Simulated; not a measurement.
**C₂H₇GaO: single points with varied inputs**

How do the results and run time of C₂H₇GaO respond when the settings are drawn wide?

Program: an electronic-structure code, Gaussian basis. Level of theory: the settings change from run to run. These are calculated values, not measurements.

**1. The molecule**

The geometry comes from an earlier relaxation with PBE0-D4 in a triple-zeta def2 set; it is a stationary point, not always the lowest conformer.

11 atoms, charge 0, spin multiplicity 1.

Atoms are counted from 1 here; the program's logs count them from 0.

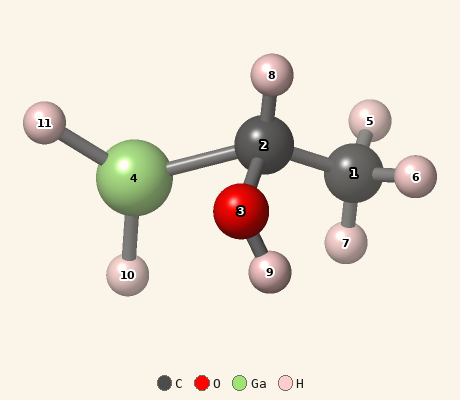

The structure; carbon dark grey, oxygen red, gallium green, hydrogen pink; atoms are numbered from 1 in the order of the file.

Geometry (Å):

```mol
C2H7GaO
  3D, bonds by distance, orders not assigned

 11 10  0  0  0  0  0  0  0  0999 V2000
   -0.8615    1.0686    0.3296 C   0  0
   -0.4362   -0.3613    0.1644 C   0  0
    0.6451   -0.7288    1.0984 O   0  0
    0.8494   -0.9666   -1.2029 Ga  0  0
   -1.6885    1.2922   -0.3487 H   0  0
   -1.2026    1.2744    1.3517 H   0  0
   -0.0508    1.7646    0.0892 H   0  0
   -1.2524   -1.0472    0.3914 H   0  0
    1.1157    0.0762    1.3384 H   0  0
    1.9388    0.0998   -1.5925 H   0  0
    0.9431   -2.4720   -1.6190 H   0  0
  1  2  8  0
  2  3  8  0
  2  4  8  0
  1  5  8  0
  1  6  8  0
  1  7  8  0
  2  8  8  0
  3  9  8  0
  4 10  8  0
  4 11  8  0
M  END
```

**2. SPW92/ANO-RCC-VTZP**

Options: atoms shaken by 0.15 Å.

File in.yaml:

```yaml
crystal:
  periodic: [false, false, false]
  atoms:
    - {symbol: C, position_ang: [-1.238976, 0.671396, 0.245579]}
    - {symbol: C, position_ang: [-0.284476, -0.239791, 0.409289]}
    - {symbol: O, position_ang: [0.788665, -0.759308, 1.189199]}
    - {symbol: Ga, position_ang: [0.852971, -1.012996, -0.988372]}
    - {symbol: H, position_ang: [-1.842010, 1.348336, -0.516518]}
    - {symbol: H, position_ang: [-1.064204, 1.345549, 1.364165]}
    - {symbol: H, position_ang: [0.020803, 1.703802, -0.031020]}
    - {symbol: H, position_ang: [-1.069375, -0.869230, 0.492260]}
    - {symbol: H, position_ang: [1.123696, -0.038345, 1.238886]}
    - {symbol: H, position_ang: [2.027231, 0.521142, -1.494558]}
    - {symbol: H, position_ang: [1.063792, -2.466764, -1.633545]}
basis:
  gaussian: {orbitals: ANO-RCC-VTZP}
hamiltonian: {xc: {name: SPW92}}
output: {forces: true}
```

On the command line:

```
dft run in.yaml --threads 2 --pin off --events-out ev --progress --plain --max-ram 32768MiB --backend cpu
```

Output, cut to the lines that bear on the results:

```text
Functional definition: SPW92
  name "SPW92"
  cite "Dirac, Proc. Camb. Phil. Soc. 26, 376 (1930) doi:10.1017/S0305004100016108"
  cite "Slater, Phys. Rev. 81, 385 (1951) doi:10.1103/PhysRev.81.385"
  cite "Perdew & Wang, Phys. Rev. B 45, 13244 (1992) doi:10.1103/PhysRevB.45.13244"
[...]
1495 factors; their error is unknown
[...]
mean field -57004.50701682 eV, -2094.8769938255 hartree, gradient 2.0e-5 eV, S^2 0.000000; 0 other end points of the search recorded, 0 dependent functions left out
[...]
reference -57004.50709699 eV, -2094.8769967718 hartree; 29, 29 occupied and 202, 202 virtual orbitals, 1495 factors
Total energy: -57004.50709699 eV, -2094.8769967718 hartree
Relativity: scalar
Atom 0 at    -1.238976     0.671396     0.245579 Å, force     2.225059    12.709975     3.412806 eV/Å
Atom 1 at    -0.284476    -0.239791     0.409289 Å, force     0.521491    -7.464189    -4.963851 eV/Å
Atom 2 at     0.788665    -0.759308     1.189199 Å, force    -7.339663   -11.619851     0.104841 eV/Å
Atom 3 at     0.852971    -1.012996    -0.988372 Å, force     1.091505     1.270285    -1.681468 eV/Å
Atom 4 at    -1.842010     1.348336    -0.516518 Å, force     1.278303    -2.031863     1.009040 eV/Å
Atom 5 at    -1.064204     1.345549     1.364165 Å, force    -1.791309    -1.208706    -2.238103 eV/Å
Atom 6 at     0.020803     1.703802    -0.031020 Å, force    -1.878222    -0.010819    -0.060644 eV/Å
Atom 7 at    -1.069375    -0.869230     0.492260 Å, force    -1.948554    -5.261141     0.790135 eV/Å
Atom 8 at     1.123696    -0.038345     1.238886 Å, force     9.151550    14.768253     2.363839 eV/Å
Atom 9 at     2.027231     0.521142    -1.494558 Å, force    -1.298740    -1.739952     0.763939 eV/Å
Atom 10 at     1.063792    -2.466764    -1.633545 Å, force    -0.011420     0.588006     0.499465 eV/Å
Dipole moment:    -0.380971    -0.033478     0.163655 e Å
```

It took 7 s on 2 threads of AMD EPYC 7R13, shared host.

Largest force 17.534 eV/Å, dipole 2.00 D.

**3. LC-wPBE/aug-pcseg-2**

Options: relativity set to none.

File in.yaml:

```yaml
crystal:
  periodic: [false, false, false]
  atoms:
    - {symbol: C, position_ang: [-0.861512, 1.068557, 0.329570]}
    - {symbol: C, position_ang: [-0.436224, -0.361265, 0.164392]}
    - {symbol: O, position_ang: [0.645056, -0.728771, 1.098423]}
    - {symbol: Ga, position_ang: [0.849435, -0.966600, -1.202929]}
    - {symbol: H, position_ang: [-1.688548, 1.292185, -0.348701]}
    - {symbol: H, position_ang: [-1.202606, 1.274384, 1.351721]}
    - {symbol: H, position_ang: [-0.050811, 1.764615, 0.089221]}
    - {symbol: H, position_ang: [-1.252370, -1.047160, 0.391387]}
    - {symbol: H, position_ang: [1.115650, 0.076239, 1.338388]}
    - {symbol: H, position_ang: [1.938784, 0.099801, -1.592506]}
    - {symbol: H, position_ang: [0.943136, -2.471977, -1.618975]}
basis:
  gaussian: {orbitals: aug-pcseg-2}
hamiltonian: {xc: {name: LC-wPBE}, pseudopotentials: {relativity: none}}
```

On the command line:

```
dft run in.yaml --threads 2 --pin off --events-out ev --progress --plain --max-ram 32768MiB --backend cuda --devices 0, --max-vram 18GiB
```

Output, cut to the lines that bear on the results:

```text
Functional definition: LC-wPBE
  name "LC-wPBE"
  cite "Vydrov & Scuseria, J. Chem. Phys. 125, 234109 (2006) doi:10.1063/1.2409292"
  cite "Heyd & Scuseria, J. Chem. Phys. 120, 7274 (2004) doi:10.1063/1.1668634"
  cite "Ernzerhof & Perdew, J. Chem. Phys. 109, 3313 (1998) doi:10.1063/1.476928"
  cite "Perdew, Burke & Ernzerhof, Phys. Rev. Lett. 77, 3865 (1996) doi:10.1103/PhysRevLett.77.3865"
  parent pbe
[...]
1478 factors; their error is unknown
870 factors; integrals over basis functions are off by at most 2.7e-5 eV
[...]
mean field -56606.16553470 eV, -2080.2382143632 hartree, gradient 2.6e-5 eV, S^2 0.000000; 0 other end points of the search recorded, 0 dependent functions left out
reference -56606.16553471 eV, -2080.2382143636 hartree; 29, 29 occupied and 329, 329 virtual orbitals, 1478 factors
Total energy: -56606.16553471 eV, -2080.2382143636 hartree
```

It took 9.5 s on 1 × H100 (card shared with other runs) with 2 threads of AMD EPYC 7R13, shared host; peak host memory 0.9 GiB.

**4. wB97/def2-mTZVPP**

This run has atoms shaken by 0.08 Å.

File in.yaml:

```yaml
crystal:
  periodic: [false, false, false]
  atoms:
    - {symbol: C, position_ang: [-0.938983, 1.135540, 0.178584]}
    - {symbol: C, position_ang: [-0.327345, -0.364519, 0.055632]}
    - {symbol: O, position_ang: [0.675047, -0.533145, 1.039337]}
    - {symbol: Ga, position_ang: [0.774723, -1.077307, -1.295224]}
    - {symbol: H, position_ang: [-1.674053, 1.345810, -0.358313]}
    - {symbol: H, position_ang: [-1.087510, 1.187940, 1.445676]}
    - {symbol: H, position_ang: [-0.091267, 1.784820, 0.102320]}
    - {symbol: H, position_ang: [-1.288745, -1.063826, 0.398214]}
    - {symbol: H, position_ang: [1.093088, 0.010421, 1.318607]}
    - {symbol: H, position_ang: [1.900062, 0.079695, -1.458165]}
    - {symbol: H, position_ang: [0.964136, -2.537878, -1.648859]}
basis:
  gaussian: {orbitals: def2-mTZVPP}
hamiltonian: {xc: {name: wB97}}
output: {forces: true}
```

On the command line:

```
dft run in.yaml --threads 2 --pin off --events-out ev --progress --plain --max-ram 32768MiB --backend cpu
```

Output, cut to the lines that bear on the results:

```text
Functional definition: wB97
  name "wB97"
  cite "Chai & Head-Gordon, J. Chem. Phys. 128, 084106 (2008) doi:10.1063/1.2834918"
  cite "Becke, J. Chem. Phys. 107, 8554 (1997) doi:10.1063/1.475007"
[...]
  # The coefficients of nought are those of the uniform gas.
[...]
      + integral(e_c_pw_opposite_spin*poly(b97_u_opposite, 1, cos1, cos2, cos3, cos4))
1300 factors; their error is unknown
439 factors; integrals over basis functions are off by at most 2.3e-5 eV
[...]
mean field -56612.87196602 eV, -2080.4846711685 hartree, gradient 7.7e-5 eV, S^2 0.000000; 0 other end points of the search recorded, 0 dependent functions left out
[...]
reference -56612.87195497 eV, -2080.4846707624 hartree; 29, 29 occupied and 104, 104 virtual orbitals, 1300 factors
Total energy: -56612.87195497 eV, -2080.4846707624 hartree
Atom 0 at    -0.938983     1.135540     0.178584 Å, force     8.189753    -4.456105     9.085931 eV/Å
Atom 1 at    -0.327345    -0.364519     0.055632 Å, force    -5.708143     1.164849     1.843649 eV/Å
Atom 2 at     0.675047    -0.533145     1.039337 Å, force   -14.317588   -21.204576    -9.062805 eV/Å
Atom 3 at     0.774723    -1.077307    -1.295224 Å, force     1.876362     0.921925    -0.492702 eV/Å
Atom 4 at    -1.674053     1.345810    -0.358313 Å, force    -6.823900     1.898488    -4.689380 eV/Å
Atom 5 at    -1.087510     1.187940     1.445676 Å, force    -0.434488     0.063317    -3.721654 eV/Å
Atom 6 at    -0.091267     1.784820     0.102320 Å, force     0.420529     0.877271    -0.759712 eV/Å
Atom 7 at    -1.288745    -1.063826     0.398214 Å, force     2.665538     1.511914    -0.801735 eV/Å
Atom 8 at     1.093088     0.010421     1.318607 Å, force    14.515732    20.324974     9.332096 eV/Å
Atom 9 at     1.900062     0.079695    -1.458165 Å, force    -0.310841    -0.601285    -0.416273 eV/Å
Atom 10 at     0.964136    -2.537878    -1.648859 Å, force    -0.072955    -0.500772    -0.317416 eV/Å
Dipole moment:    -0.209677     0.192718    -0.082193 e Å
```

Run time: 5.5 s. Hardware: 2 threads of AMD EPYC 7R13, shared host.

Largest force 27.143 eV/Å, dipole 1.42 D.

**5. HSE06/aug-cc-pVDZ**

This run has atoms shaken by 0.15 Å.

File in.yaml:

```yaml
crystal:
  periodic: [false, false, false]
  atoms:
    - {symbol: C, position_ang: [-0.879398, 1.034774, 0.481235]}
    - {symbol: C, position_ang: [-0.559292, -0.373000, 0.140503]}
    - {symbol: O, position_ang: [0.612196, -0.620322, 0.995926]}
    - {symbol: Ga, position_ang: [1.012194, -0.837031, -1.230298]}
    - {symbol: H, position_ang: [-1.713291, 1.402089, -0.355848]}
    - {symbol: H, position_ang: [-1.268029, 1.543255, 1.287667]}
    - {symbol: H, position_ang: [-0.036039, 1.554673, 0.290367]}
    - {symbol: H, position_ang: [-1.266826, -0.844504, 0.638664]}
    - {symbol: H, position_ang: [1.097509, -0.182962, 1.415090]}
    - {symbol: H, position_ang: [1.965010, 0.013360, -1.487225]}
    - {symbol: H, position_ang: [0.669108, -2.490020, -1.476881]}
basis:
  gaussian: {orbitals: aug-cc-pVDZ}
hamiltonian: {xc: {name: HSE06}}
```

The command is unchanged.

Output, cut to the lines that bear on the results:

```text
Functional definition: HSE06
  name "HSE06"
  cite "Heyd, Scuseria & Ernzerhof, J. Chem. Phys. 118, 8207 (2003) doi:10.1063/1.1564060"
  cite "Krukau, Vydrov, Izmaylov & Scuseria, J. Chem. Phys. 125, 224106 (2006) doi:10.1063/1.2404663"
  cite "Heyd & Scuseria, J. Chem. Phys. 120, 7274 (2004) doi:10.1063/1.1668634"
  cite "Ernzerhof & Perdew, J. Chem. Phys. 109, 3313 (1998) doi:10.1063/1.476928"
  cite "Perdew, Burke & Ernzerhof, Phys. Rev. Lett. 77, 3865 (1996) doi:10.1103/PhysRevLett.77.3865"
  parent pbe
[...]
  # The whole range is PBE's own exchange, as in plane waves. The composition of these papers is wPBEh.
[...]
1613 factors; their error is unknown
229 factors; integrals over basis functions are off by at most 6.1e-7 eV
[...]
mean field -56595.28226518 eV, -2079.8382615853 hartree, gradient 2.1e-5 eV, S^2 0.000000; 0 other end points of the search recorded, 0 dependent functions left out
reference -56595.28234760 eV, -2079.8382646140 hartree; 29, 29 occupied and 139, 139 virtual orbitals, 1613 factors
Total energy: -56595.28234760 eV, -2079.8382646140 hartree
```

Wall time 4.3 s (2 threads of AMD EPYC 7R13, shared host).

(Continued in part 2 of 2.)
